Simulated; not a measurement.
# AlFH₄SSi: single points with varied inputs, part 2 of 2

Gaussian basis; the settings change from run to run.

### Step 6. B97M-V/x2c-TZVPPall

This run has a point charge of 0.50 e beside it, relativity set to none.

in.yaml

```yaml
crystal:
  periodic: [false, false, false]
  atoms:
    - {symbol: F, position_ang: [2.938257, 1.663023, 0.459352]}
    - {symbol: Al, position_ang: [1.456446, 1.110084, 0.005537]}
    - {symbol: S, position_ang: [0.806409, -0.711466, 0.981556]}
    - {symbol: Si, position_ang: [-1.105356, -0.958669, 0.048941]}
    - {symbol: H, position_ang: [0.639000, 1.909706, -1.067132]}
    - {symbol: H, position_ang: [-2.155783, -0.946386, 1.095618]}
    - {symbol: H, position_ang: [-1.129120, -2.261435, -0.659059]}
    - {symbol: H, position_ang: [-1.357753, 0.138144, -0.920613]}
basis:
  gaussian: {orbitals: x2c-TZVPPall, point_charges: [{charge: 0.50, position_ang: [6.417, 0.919, 0.003]}]}
hamiltonian: {xc: {name: B97M-V}, pseudopotentials: {relativity: none}}
output: {forces: true}
```

Launch:

```console
> dft run in.yaml --threads 2 --pin off --events-out ev --progress --plain --max-ram 4352MiB
```

Standard output:

```text
Functional definition: B97M-V
  name "B97M-V"
  cite "Mardirossian & Head-Gordon, J. Chem. Phys. 142, 074111 (2015) doi:10.1063/1.4907719"
  cite "Becke, J. Chem. Phys. 107, 8554 (1997) doi:10.1063/1.475007"
  cite "Vydrov & Van Voorhis, J. Chem. Phys. 133, 244103 (2010) doi:10.1063/1.3521275"
  # Of w^i u^j: cxij and so on, Table III.
  parameter cx00 = 1.000
  parameter cx01 = 1.308
  parameter cx02 = 1.901
  parameter cx10 = 0.416
  parameter cx11 = 3.070
  parameter css00 = 1.000
  parameter css02 = -1.855
  parameter css10 = -5.668
  parameter css32 = -20.497
  parameter css42 = -20.364
  parameter cos00 = 1.000
  parameter cos01 = 1.573
  parameter cos03 = -6.298
  parameter cos10 = 2.535
  parameter cos32 = -6.427
  parameter b = 6.0
  parameter c = 0.01
  gx(w, u) = cx00 + cx01*u + cx02*u^2 + (cx10 + cx11*u)*w
  gss(w, u) = css00 + css02*u^2 + css10*w + (css32*w^3 + css42*w^4)*u^2
  gos(w, u) = cos00 + cos01*u + cos03*u^3 + cos10*w + cos32*w^3*u^2
  exchange = spin_sum(e_x_unif_s*gx(b97_w, b97_u_x))
  correlation = spin_sum(e_c_pw_mod_same_spin*gss(b97_w, b97_u_same))
      + integral(e_c_pw_mod_opposite_spin*gos(b97_w_opposite, b97_u_opposite)) + vv10(b, c)
1253 factors; their error is unknown
mean field evaluation 1: about -28078.1677 eV, gradient 4.4e1 eV
mean field evaluation 2: about -28070.1305 eV, gradient 8.6e1 eV
mean field evaluation 4: about -28081.5850 eV, gradient 3.4e0 eV
mean field evaluation 8: about -28081.5921 eV, gradient 1.6e-1 eV
mean field evaluation 16: about -28081.5921 eV, gradient 1.6e-5 eV
mean field -28081.59214656 eV, -1031.9794769993 hartree, gradient 1.7e-5 eV, S^2 0.000000; 0 other end points of the search recorded, 0 dependent functions left out
the calculation of the forces begins
reference -28081.59221578 eV, -1031.9794795430 hartree; 28, 28 occupied and 185, 185 virtual orbitals, 1253 factors
WARN: the results are in doubt because the basis set is contracted for relativity, which is off
Total energy: -28081.59221578 eV, -1031.9794795430 hartree
Atom 0 at     2.938257     1.663023     0.459352 Å, force     0.177873    -0.066109    -0.056642 eV/Å
Atom 1 at     1.456446     1.110084     0.005537 Å, force    -0.340571    -0.028383     0.003054 eV/Å
Atom 2 at     0.806409    -0.711466     0.981556 Å, force     0.101869     0.157824    -0.088551 eV/Å
Atom 3 at    -1.105356    -0.958669     0.048941 Å, force    -0.171872    -0.076006    -0.031520 eV/Å
Atom 4 at     0.639000     1.909706    -1.067132 Å, force     0.156010    -0.050864     0.097500 eV/Å
Atom 5 at    -2.155783    -0.946386     1.095618 Å, force     0.097131     0.006051    -0.074859 eV/Å
Atom 6 at    -1.129120    -2.261435    -0.659059 Å, force     0.017356     0.099724     0.050331 eV/Å
Atom 7 at    -1.357753     0.138144    -0.920613 Å, force     0.034637    -0.073122     0.070307 eV/Å
Dipole moment:    -0.464611    -0.093651    -0.139374 e Å
In doubt: the basis set is contracted for relativity, which is off
```

Run time: 14 s. Hardware: 2 threads of Arm Neoverse V1, shared host.

Largest force 0.342 eV/Å, dipole 2.37 D. The log holds a warning on this run.

### Step 7. r2SCAN50/aug-cc-pVTZ

Set apart from the defaults: coordinates scaled by 0.96, relativity set to none, high accuracy.

in.yaml

```yaml
crystal:
  periodic: [false, false, false]
  atoms:
    - {symbol: F, position_ang: [2.820727, 1.596502, 0.440977]}
    - {symbol: Al, position_ang: [1.398188, 1.065680, 0.005316]}
    - {symbol: S, position_ang: [0.774153, -0.683008, 0.942293]}
    - {symbol: Si, position_ang: [-1.061142, -0.920323, 0.046983]}
    - {symbol: H, position_ang: [0.613440, 1.833317, -1.024446]}
    - {symbol: H, position_ang: [-2.069552, -0.908531, 1.051793]}
    - {symbol: H, position_ang: [-1.083955, -2.170978, -0.632696]}
    - {symbol: H, position_ang: [-1.303443, 0.132619, -0.883789]}
basis:
  gaussian: {orbitals: aug-cc-pVTZ}
hamiltonian: {xc: {name: r2SCAN50}, pseudopotentials: {relativity: none}}
accuracy: high
output: {forces: true}
```

Same command.

Standard output:

```text
Functional definition: r2SCAN50
  name "r2SCAN50"
  cite "Bursch, Neugebauer, Ehlert & Grimme, J. Chem. Phys. 156, 134105 (2022) doi:10.1063/5.0086040"
  cite "Furness, Kaplan, Ning, Perdew & Sun, J. Phys. Chem. Lett. 11, 8208 (2020) doi:10.1021/acs.jpclett.0c02405"
  cite "Furness, Kaplan, Ning, Perdew & Sun, J. Phys. Chem. Lett. 11, 9248 (2020) doi:10.1021/acs.jpclett.0c03077"
  parent r2scan
  parameter a = 0.5
  parameter k0 = 0.174
  parameter k1 = 0.065
  parameter a1 = 4.9479
  exchange = (1 - a)*r2scan_x(k0 = k0, k1 = k1, a1 = a1) + a*exact_x
  correlation = r2scan_c
4417 factors; integrals over basis functions are off by at most 3.4e-9 eV
mean field evaluation 1: about -28090.7584 eV, gradient 3.7e1 eV
mean field evaluation 2: about -28090.7505 eV, gradient 4.1e1 eV
mean field evaluation 4: about -28092.9544 eV, gradient 1.0e0 eV
mean field evaluation 8: about -28093.0832 eV, gradient 1.3e-1 eV
mean field evaluation 16: about -28093.0833 eV, gradient 1.2e-5 eV
mean field -28093.08325649 eV, -1032.4017675004 hartree, gradient 2.2e-8 eV, S^2 0.000000; 0 other end points of the search recorded, 0 dependent functions left out
the calculation of the forces begins
reference -28093.08325781 eV, -1032.4017675489 hartree; 28, 28 occupied and 260, 260 virtual orbitals, 4417 factors
Total energy: -28093.08325781 eV, -1032.4017675489 hartree
Atom 0 at     2.820727     1.596502     0.440977 Å, force     1.905605     0.722600     0.575191 eV/Å
Atom 1 at     1.398188     1.065680     0.005316 Å, force    -0.867703     0.102562    -0.583520 eV/Å
Atom 2 at     0.774153    -0.683008     0.942293 Å, force     0.925092    -0.996260     1.282067 eV/Å
Atom 3 at    -1.061142    -0.920323     0.046983 Å, force    -0.413663    -0.120534    -0.151606 eV/Å
Atom 4 at     0.613440     1.833317    -1.024446 Å, force    -0.468434     0.467989    -0.621713 eV/Å
Atom 5 at    -2.069552    -0.908531     1.051793 Å, force    -0.811888     0.002448     0.750920 eV/Å
Atom 6 at    -1.083955    -2.170978    -0.632696 Å, force    -0.057358    -0.964177    -0.538943 eV/Å
Atom 7 at    -1.303443     0.132619    -0.883789 Å, force    -0.211652     0.785371    -0.712395 eV/Å
Dipole moment:    -0.339640    -0.041891    -0.167146 e Å
```

It took 84 s on 2 threads of Arm Neoverse V1, shared host; peak memory 2.6 GiB.

Largest force 2.118 eV/Å, dipole 1.83 D.

### Step 8. wB97X/def2-TZVP

Set apart from the defaults: high accuracy.

in.yaml

```yaml
crystal:
  periodic: [false, false, false]
  atoms:
    - {symbol: F, position_ang: [2.938257, 1.663023, 0.459352]}
    - {symbol: Al, position_ang: [1.456446, 1.110084, 0.005537]}
    - {symbol: S, position_ang: [0.806409, -0.711466, 0.981556]}
    - {symbol: Si, position_ang: [-1.105356, -0.958669, 0.048941]}
    - {symbol: H, position_ang: [0.639000, 1.909706, -1.067132]}
    - {symbol: H, position_ang: [-2.155783, -0.946386, 1.095618]}
    - {symbol: H, position_ang: [-1.129120, -2.261435, -0.659059]}
    - {symbol: H, position_ang: [-1.357753, 0.138144, -0.920613]}
basis:
  gaussian: {orbitals: def2-TZVP}
hamiltonian: {xc: {name: wB97X}}
accuracy: high
```

Launched as before.

Standard output:

```text
Functional definition: wB97X
  name "wB97X"
  cite "Chai & Head-Gordon, J. Chem. Phys. 128, 084106 (2008) doi:10.1063/1.2834918"
  cite "Becke, J. Chem. Phys. 107, 8554 (1997) doi:10.1063/1.475007"
  parameter omega = 0.3/bohr
  parameter cx = 0.157706
  parameter cx1 = 0.726479
  parameter cx2 = 1.04760
  parameter cx3 = -5.70635
  parameter cx4 = 13.2794
  parameter css1 = -4.33879
  parameter css2 = 18.2308
  parameter css3 = -31.7430
  parameter css4 = 17.2901
  parameter cos1 = 2.37031
  parameter cos2 = -11.3995
  parameter cos3 = 6.58405
  parameter cos4 = -3.78132
  # The coefficients of nought are those of the uniform gas.
  exchange = spin_sum(e_x_unif_sr(omega)*poly(b97_u_x, 1 - cx, cx1, cx2, cx3, cx4)) + cx*exact_x_sr(omega)
      + exact_x_lr(omega)
  correlation = spin_sum(e_c_pw_same_spin*poly(b97_u_same, 1, css1, css2, css3, css4))
      + integral(e_c_pw_opposite_spin*poly(b97_u_opposite, 1, cos1, cos2, cos3, cos4))
2942 factors; integrals over basis functions are off by at most 1.8e-8 eV
499 factors; integrals over basis functions are off by at most 1.8e-9 eV
mean field evaluation 1: about -28094.0651 eV, gradient 4.0e1 eV
mean field evaluation 2: about -28093.6333 eV, gradient 5.0e1 eV
mean field evaluation 4: about -28096.8068 eV, gradient 1.6e0 eV
mean field evaluation 8: about -28096.9090 eV, gradient 1.0e-1 eV
mean field evaluation 16: about -28096.9090 eV, gradient 2.0e-4 eV
mean field -28096.90904970 eV, -1032.5423628074 hartree, gradient 5.5e-8 eV, S^2 0.000000; 0 other end points of the search recorded, 0 dependent functions left out
reference -28096.90904590 eV, -1032.5423626680 hartree; 28, 28 occupied and 138, 138 virtual orbitals, 2942 factors
Total energy: -28096.90904590 eV, -1032.5423626680 hartree
```

Run time: 37 s. Hardware: 2 threads of Arm Neoverse V1, shared host; peak memory 1.1 GiB.

### Step 9. B97/6-31G*

This run has atoms shaken by 0.03 Å, finite nuclei, high accuracy.

in.yaml

```yaml
crystal:
  periodic: [false, false, false]
  atoms:
    - {symbol: F, position_ang: [2.994794, 1.690990, 0.413762]}
    - {symbol: Al, position_ang: [1.440082, 1.062857, 0.001251]}
    - {symbol: S, position_ang: [0.797367, -0.708747, 0.974693]}
    - {symbol: Si, position_ang: [-1.123281, -0.980253, 0.094636]}
    - {symbol: H, position_ang: [0.665929, 1.893818, -1.073843]}
    - {symbol: H, position_ang: [-2.182299, -0.923150, 1.112390]}
    - {symbol: H, position_ang: [-1.126652, -2.208065, -0.673252]}
    - {symbol: H, position_ang: [-1.336345, 0.159404, -0.919749]}
basis:
  gaussian: {orbitals: "6-31G*", nuclear_model: gaussian}
hamiltonian: {xc: {name: B97}}
accuracy: high
```

Same command.

Standard output:

```text
Functional definition: B97
  name "B97"
  cite "Becke, J. Chem. Phys. 107, 8554 (1997) doi:10.1063/1.475007"
  parameter cx = 0.1943
  parameter cx0 = 0.8094
  parameter cx1 = 0.5073
  parameter cx2 = 0.7481
  parameter css0 = 0.1737
  parameter css1 = 2.3487
  parameter css2 = -2.4868
  parameter cos0 = 0.9454
  parameter cos1 = 0.7471
  parameter cos2 = -4.5961
  exchange = spin_sum(e_x_unif_s*poly(b97_u_x, cx0, cx1, cx2)) + cx*exact_x
  correlation = spin_sum(e_c_pw_same_spin*poly(b97_u_same, css0, css1, css2))
      + integral(e_c_pw_opposite_spin*poly(b97_u_opposite, cos0, cos1, cos2))
1664 factors; integrals over basis functions are off by at most 6.3e-9 eV
mean field evaluation 1: about -28086.9110 eV, gradient 3.7e1 eV
mean field evaluation 2: about -28081.4216 eV, gradient 7.1e1 eV
mean field evaluation 4: about -28089.4336 eV, gradient 2.4e0 eV
mean field evaluation 8: about -28089.5861 eV, gradient 1.4e-1 eV
mean field evaluation 16: about -28089.5862 eV, gradient 1.7e-5 eV
mean field -28089.58620674 eV, -1032.2732532923 hartree, gradient 1.5e-8 eV, S^2 0.000000; 0 other end points of the search recorded, 0 dependent functions left out
reference -28089.58620950 eV, -1032.2732533936 hartree; 28, 28 occupied and 52, 52 virtual orbitals, 1664 factors
Total energy: -28089.58620950 eV, -1032.2732533936 hartree
```

Wall time 17 s (2 threads of Arm Neoverse V1, shared host); peak memory 0.48 GiB.

### Step 10. The runs in one table

| level | charge | multiplicity | geometry | functions | energy (eV) | time |
| --- | --- | --- | --- | --- | --- | --- |
| SVWN5/aug-pcseg-2 | 0 | 1 | shaken | 288 | -27983.009 | 7 s |
| HSE06/ANO-RCC-VTZP | -1 | 2 | relaxed | 188 | -28145.022 | 2.5 min |
| BHLYP/def2-SVPD | 0 | 1 | shaken | 130 | -28081.928 | 3.1 s |
| RPA/def2-TZVPP | 0 | 1 | shaken | 213 | -28052.258 | 4.8 s |
| B97M-V/x2c-TZVPPall | 0 | 1 | relaxed, point charge | 213 | -28081.592 | 14 s |
| r2SCAN50/aug-cc-pVTZ | 0 | 1 | scaled | 288 | -28093.083 | 84 s |
| wB97X/def2-TZVP | 0 | 1 | relaxed | 166 | -28096.909 | 37 s |
| B97/6-31G* | 0 | 1 | shaken | 80 | -28089.586 | 17 s |

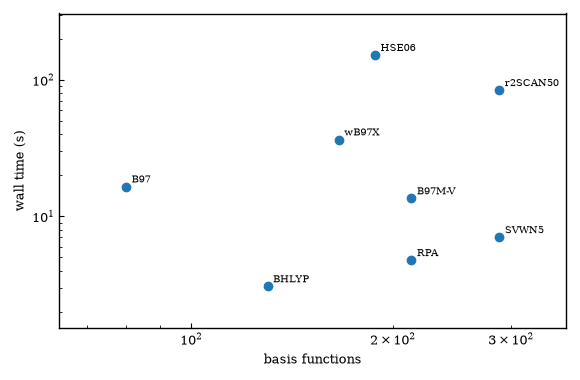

Wall time against the number of basis functions (shared host).

### Step 11. Outcome

What follows sums up all 2 parts.

| quantity | value |
| --- | --- |
| runs | 8 |
| quickest | BHLYP/def2-SVPD, 3.1 s |
| slowest | HSE06/ANO-RCC-VTZP, 2.5 min |

The runs differ in state or geometry as well as level, so their energies can't be set against each other. Run time spans a factor of 50, from BHLYP/def2-SVPD to HSE06/ANO-RCC-VTZP. The jobs differ in tasks and options as well as level.
